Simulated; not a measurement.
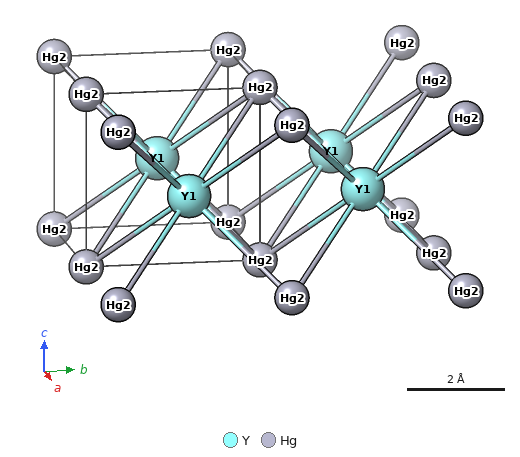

**Figure 1.** The input geometry (ball-and-stick view of the cell of the calculation, repeated 2 × 2 × 1, seen slightly off an axis; atoms are numbered from 1 in the order of the input).

**Single-point calculation, with input and output: YHg**

The run: single-point calculation of YHg (Pm-3m, 2 atoms in the cell). Method and program: DFT, LDA, PAW with the program's default frozen-core files, scalar-relativistic, spin-polarised.

The structure derives from an entry of the Crystallography Open Database. It belongs to a series of runs on one base structure; here: field of 300 T on the spins, PAW files. Figures and captions count atoms from 1; the log counts them from 0 in places.

### The input
```yaml
crystal:
  lattice:
    - [3.68, 0.0, 0.0]
    - [0.0, 3.68, 0.0]
    - [0.0, 0.0, 3.68]
  atoms:
    - { symbol: "Y", position: [0.5, 0.5, 0.5], spin: 0.05 }
    - { symbol: Hg, position: [0.0, 0.0, 0.0] }
magnetization:
  spin_polarized: true
  magnetic_field: 300
kpoints:
  mp_grid: { grid: [9, 9, 9] }
scf:
  occupations: { method: fermi_dirac, width: 0.08 }
  convergence: { dr2_threshold: 1.0e-10 }
  lower_state_search: "off"
hamiltonian:
  xc: lda
  pseudopotentials: { kind: paw }
output:
  forces: true
  stress: true
  eigenvalues: true
```

Run as:
```bash
dft run input.yaml --threads 1 --pin off --max-ram 3072MiB --backend cpu --events-out ev --progress --plain --runs-dir out
```

### Output
```
Engine: dft, x86_64-unknown-linux-gnu
Pseudopotentials: kind: paw
Pseudopotential: Y, paw, valence charge 11, recommended cutoff 420 eV (normal), Y.paw
Pseudopotential: Hg, paw, valence charge 20, recommended cutoff 420 eV (normal), Hg.paw
Functional definition: SPW92
  exchange = slater_x
  correlation = pw_c
Crystal: 2 atoms, lattice volume = 49.836 Å³
Basis set: ecut = 420 eV, 949 PW (Γ)
Bands: 20, of which v1, the nominal top of the filled ones, is band 16 counted from 1 (15 counted from 0)
Symmetry: 48 space group operations
Space group: Pm-3m (ITA 221), of the structure as read, at distance tolerance 3.7e-5 Å
Magnetic group: BNS 221.92 (UNI 1594), of the structure as read, at distance tolerance 3.7e-5 Å
k-points: 35 of 729
Non-local potential: Y, projectors of the file, l = 0: 3, l = 1: 2, l = 2: 2, l = 3: 1
Non-local potential: Hg, projectors of the file, l = 0: 3, l = 1: 2, l = 2: 2, l = 3: 1
PAW form: soft (Blöchl's): semilocal exchange-correlation on the pseudo side does not see the compensation charge
PAW frozen core: Y, regenerated for the run's functional, and the local potential with it (the file was generated under x = pbe(κ = 0.804, μ = 0.2195149727645171), c = pbe(β = 0.06672455060314922))
PAW frozen core: Hg, regenerated for the run's functional, and the local potential with it (the file was generated under x = pbe(κ = 0.804, μ = 0.2195149727645171), c = pbe(β = 0.06672455060314922))
PAW one-centre angular grid: Y, 590 points (default); XC on 64 Gauss nodes
PAW one-centre angular grid: Hg, 590 points (default); XC on 64 Gauss nodes
Initial density: superposition of atomic densities (chi_scale 0.1, normalization cell, long waves kept (reshape's long-wave potential 0.00 eV rms))
Starting moments: Σ|m| = 0.05 μB on 1 of 2 sites
Magnetic field: 300 T along the axis of the moments, on the spin alone (17.3651 meV per μB along it)
Initial wavefunctions: pseudopotential atomic-orbital guess
Functional: x = slater, c = lda
SCF iter   1: F=—  HF=-17271.577468 eV  |F-HF|=—  |Δ(HF+E_count)|=         —  Δρ=5.16e-2 (↑5.09e-2 ↓5.16e-2)  dr2=9.44e0  dr2_m=4.30e-4  M=0.083 μB ∫|m|=0.083 μB  β_m=0.30  ethr=3.10e-3  ⟨swp⟩=4.9  Hψ=5529  notcnv=0
preconditioner: auto → Kerker (q_TF=auto, 2.521 Å⁻¹)  [metal: Δε(μ)=0.018 eV  Ē_g=5.982 eV  σ=0.080 eV  W_gap=0.06  n_scr=18 (ndim 8)  ℏωp=20.4 eV  f_vac=0.000  D(μ)=3.28/eV (n_scr^D=32)]
spin=Collinear: Kerker preconditioning applied to the charge; magnetization (m = ρ↑ − ρ↓) channel mixes plain (no charge-response kernel on spin).
SCF iter   2: F=—  HF=-17270.065013 eV  |F-HF|=—  |Δ(HF+E_count)|=    1.51e0  Δρ=2.68e-2 (↑2.65e-2 ↓2.68e-2)  dr2=2.87e0  dr2_m=2.40e-4  M=0.087 μB ∫|m|=0.087 μB  β_m=1.00  ethr=3.10e-3  ⟨swp⟩=2.0  Hψ=2761  notcnv=0
SCF iter   3: F=—  HF=-17269.324535 eV  |F-HF|=—  |Δ(HF+E_count)|=   7.40e-1  Δρ=8.69e-3 (↑8.69e-3 ↓8.66e-3)  dr2=1.74e-1  dr2_m=1.07e-5  M=0.085 μB ∫|m|=0.085 μB  β_m=0.30  ethr=3.10e-3  ⟨swp⟩=2.4  Hψ=2818  notcnv=0
SCF iter   4: F=—  HF=-17269.358644 eV  |F-HF|=—  |Δ(HF+E_count)|=   3.41e-2  Δρ=8.56e-3 (↑8.56e-3 ↓8.55e-3)  dr2=2.22e-1  dr2_m=8.95e-5  M=0.055 μB ∫|m|=0.055 μB  β_m=0.30  ethr=5.62e-4  ⟨swp⟩=3.1  Hψ=3050  notcnv=0
SCF iter   5: F=—  HF=-17269.291062 eV  |F-HF|=—  |Δ(HF+E_count)|=   6.76e-2  Δρ=1.71e-3 (↑1.71e-3 ↓1.66e-3)  dr2=6.72e-3  dr2_m=1.94e-5  M=0.062 μB ∫|m|=0.062 μB  β_m=0.30  ethr=5.62e-4  ⟨swp⟩=2.1  Hψ=2662  notcnv=0
SCF iter   6: F=—  HF=-17269.289097 eV  |F-HF|=—  |Δ(HF+E_count)|=   1.97e-3  Δρ=8.94e-4 (↑8.94e-4 ↓8.29e-4)  dr2=2.33e-3  dr2_m=5.76e-6  M=0.064 μB ∫|m|=0.064 μB  β_m=1.00  ethr=2.17e-5  ⟨swp⟩=2.0  Hψ=2005  notcnv=0
SCF iter   7: F=—  HF=-17269.288491 eV  |F-HF|=—  |Δ(HF+E_count)|=   6.06e-4  Δρ=2.52e-4 (↑2.50e-4 ↓2.52e-4)  dr2=1.52e-4  dr2_m=8.18e-7  M=0.061 μB ∫|m|=0.061 μB  β_m=0.30  ethr=7.52e-6  ⟨swp⟩=2.0  Hψ=1881  notcnv=0
SCF iter   8: F=—  HF=-17269.288455 eV  |F-HF|=—  |Δ(HF+E_count)|=   3.59e-5  Δρ=1.37e-4 (↑1.37e-4 ↓1.18e-4)  dr2=3.97e-5  dr2_m=8.28e-7  M=0.060 μB ∫|m|=0.061 μB  β_m=0.30  ethr=4.90e-7  ⟨swp⟩=2.0  Hψ=1936  notcnv=0
Mixer restart at iter 8: flushing history
spin-set hold released at iteration 8 (site moments contracting): the magnetisation degrees of freedom join the quasi-Newton model from the next iteration; the mixer history was flushed
SCF iter   9: F=—  HF=-17269.288447 eV  |F-HF|=—  |Δ(HF+E_count)|=   7.88e-6  Δρ=9.87e-5 (↑9.87e-5 ↓8.10e-5)  dr2=1.67e-5  dr2_m=5.44e-7  M=0.060 μB ∫|m|=0.060 μB  β_m=0.60  ethr=1.28e-7  ⟨swp⟩=1.0  Hψ=1423  notcnv=0
SCF iter  10: F=—  HF=-17269.288451 eV  |F-HF|=—  |Δ(HF+E_count)|=   3.16e-6  Δρ=3.20e-5 (↑3.20e-5 ↓2.64e-5)  dr2=9.59e-7  dr2_m=8.24e-8  M=0.059 μB ∫|m|=0.059 μB  β_m=0.77  ethr=5.39e-8  ⟨swp⟩=2.0  Hψ=1921  notcnv=0
SCF iter  11: F=—  HF=-17269.288450 eV  |F-HF|=—  |Δ(HF+E_count)|=   4.16e-7  Δρ=7.14e-6 (↑7.14e-6 ↓5.36e-6)  dr2=5.52e-8  dr2_m=9.27e-9  M=0.059 μB ∫|m|=0.059 μB  β_m=0.89  ethr=3.09e-9  ⟨swp⟩=2.3  Hψ=2441  notcnv=0
SCF iter  12: F=—  HF=-17269.288450 eV  |F-HF|=—  |Δ(HF+E_count)|=   2.00e-8  Δρ=2.28e-6 (↑2.28e-6 ↓1.70e-6)  dr2=3.49e-9  dr2_m=1.33e-9  M=0.058 μB ∫|m|=0.058 μB  β_m=0.94  ethr=1.78e-10  ⟨swp⟩=2.4  Hψ=2246  notcnv=0
SCF iter  13: F=—  HF=-17269.288450 eV  |F-HF|=—  |Δ(HF+E_count)|=   3.50e-9  Δρ=3.45e-7 (↑3.35e-7 ↓3.45e-7)  dr2=1.23e-10  dr2_m=2.61e-11  M=0.058 μB ∫|m|=0.058 μB  β_m=0.97  ethr=1.13e-11  ⟨swp⟩=2.1  Hψ=2103  notcnv=0
iter 14 did not close the SCF: its close was put off for a magnetic moment that had not settled (scf_convergence_deferred on its scf_iter line)
SCF iter  14: F=-17269.288450 eV  HF=-17269.288450 eV  |F-HF|=3.64e-12  |Δ(HF+E_count)|=  8.00e-11  Δρ=6.81e-8 (↑6.81e-8 ↓6.66e-8)  dr2=1.72e-12  dr2_m=1.65e-12  M=0.058 μB ∫|m|=0.058 μB  β_m=0.99  ethr=1.00e-12  ⟨swp⟩=3.8  Hψ=4019  notcnv=0
SCF iter  15: F=-17269.288450 eV  HF=-17269.288450 eV  |F-HF|=3.64e-12  |Δ(HF+E_count)|=    0.00e0  Δρ=1.23e-8 (↑1.23e-8 ↓1.14e-8)  dr2=1.06e-13  dr2_m=3.79e-14  M=0.058 μB ∫|m|=0.058 μB  ethr=1.00e-12  ⟨swp⟩=2.0  Hψ=3586  notcnv=0
SCF 1 converged in 15 iterations: F = -17269.288450 eV  dr2 = 1.06e-13
  greatest PAW one-centre occupation: 1.000 electrons in one spin orbital (limit 2), on the Hg atom at site 1 (counted from 0), in its partial waves of l = 0
```

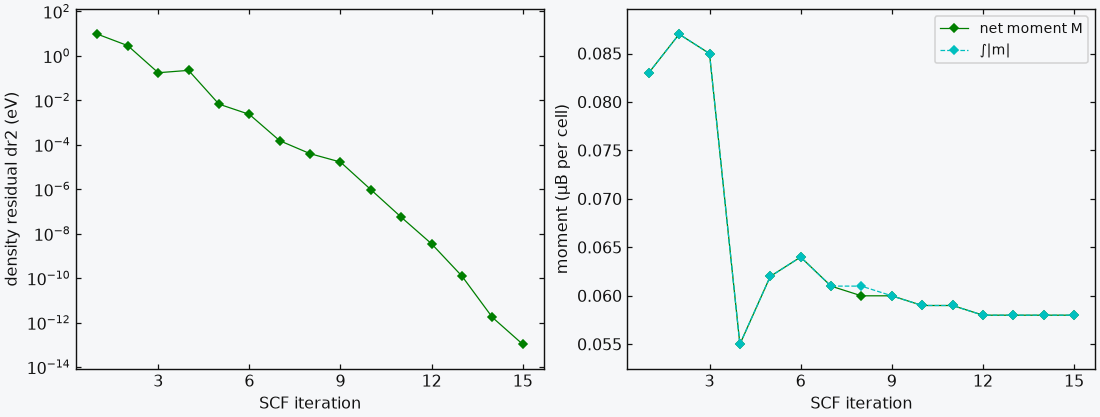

**Figure 2.** Convergence of the self-consistent field: density residual dr2 and magnetic moment against the SCF iteration. The residual falls almost steadily, with no more than small rises. The net moment stays at 0.1 μB per cell.

```
SCF converged after 15 iterations
Magnetization: 0.0583 μB (15.5292 up, 15.4708 down)
Absolute magnetization: 0.0584 μB (∫|ρ↑−ρ↓|, with the PAW one-centre terms)
Spin contamination: 0.0000 ħ² per cell (⟨S²⟩ above its minimum at these occupations)
Per-site moments (μB) at R_I (Å): [(0.025633849599332032, 1.314626562944778), (0.007358863584074884, 1.314626562944778)]
Free energy (F): -17269.288450 eV
Harris-Foulkes:  -17269.288450 eV  (|F-HF|=3.64e-12)
Internal energy: -17269.246765 eV  (E = F + TS)
E sigma→0 (E₀):  -17269.267607 eV
Entropy (-TS):   -0.041686 eV (-20.843 meV/atom)
Fermi energy:    13.589269 eV
--- Per-component energies (eV) ---
  E_band       = -504.823211
  E_kinetic    = 909.994351
  E_local      = -3335.707583  (includes V_loc(G=0)·N_el)
  E_nonlocal   = 130.837560
  E_hartree    = 1377.253561
  E_xc         = -392.338071
  E_vxc        = -462.710989  (∫ρ·V_xc dr)
  E_paw        = -12377.725002  (= ΣΔE_a)
  E_vpaw       = -501.743487  (= ΣTr[D̂ρ^β])
  E_aug_tail   = 0.000840  (compensation charges beyond the density's cutoff)
  E_zeeman     = -0.001013  (= −μ_B·B·M)
  E_ewald      = -3582.467087
  E_core_change = 0.905679  (= ΣΔE_core)
  E_smearing   = -0.041686  (= −TS)
  E_closure    = 0.000000  (closes the sum)
  Σ components = -17269.288450   (vs F -17269.288450, Δ=0.00e0)
--- Forces (eV/Å), atoms counted from 1 ---
  atom   1  Y      0.00000000    -0.00000000     0.00000000
  atom   2  Hg    -0.00000000     0.00000000    -0.00000000
  max |Σ_I F_I| component: 2.14e-29 eV/Å
--- Stress (GPa, compression-positive) ---
       -3.353239       0.000000       0.000000
        0.000000      -3.353239      -0.000000
        0.000000      -0.000000      -3.353239
  P = ⅓ Tr σ = -3.3532 GPa (-33.532 kbar)
--- Band table (eV; the first three rows and the last of 70) ---
  k-point 0 ↑: bands = ["-102.0289", "-50.2863", "-50.2863", "-50.2863", "-29.4365", "-9.3630", "-9.3630", "-9.3630", "5.5624", "5.8282", "5.8282", "6.4112", "6.4112", "6.4112", "13.8265", "13.8265", "17.3804", "17.3804", "17.3804", "17.9998"]
  k-point 1 ↑: bands = ["-102.0289", "-50.2866", "-50.2862", "-50.2862", "-29.4345", "-9.3953", "-9.3609", "-9.3609", "5.7291", "5.8462", "5.9017", "6.3978", "6.3978", "6.4186", "13.7515", "13.7968", "16.5072", "16.5072", "17.2532", "17.3484"]
  k-point 2 ↑: bands = ["-102.0289", "-50.2874", "-50.2862", "-50.2862", "-29.4295", "-9.4759", "-9.3556", "-9.3556", "5.8927", "5.9606", "6.3522", "6.3647", "6.3647", "6.4376", "13.1002", "13.7201", "15.6034", "15.6034", "16.7152", "17.2678"]
  k-point 34 ↓: bands = ["-101.9925", "-50.2520", "-50.2520", "-50.2520", "-29.3412", "-9.5033", "-9.5033", "-9.5032", "6.1056", "6.1348", "6.1348", "6.8364", "6.8364", "10.5412", "11.7580", "11.7580", "12.9237", "17.8114", "17.8114", "18.3664"]
```

### Summary

| quantity | value |
| --- | --- |
| outcome | converged |
| space group (tolerance 0.01 Å) | Pm-3m (221) |
| electrons treated | 31 |
| free energy | −17269.2885 eV |
| Fermi energy | 13.589 eV |
| net moment of the cell | 0.06 μB |
| integrated absolute moment | 0.06 μB |
| pressure | −3.35 GPa |
| largest force (length of the vector) | under 0.001 eV/Å |
| hardware | 1 thread of AMD EPYC (Zen 5), 16 GiB of memory available, shared host |
| wall time | 1.6 s |
| peak memory | 0.39 GiB |

### Notes

Spin–orbit coupling is left out, which matters for Hg.
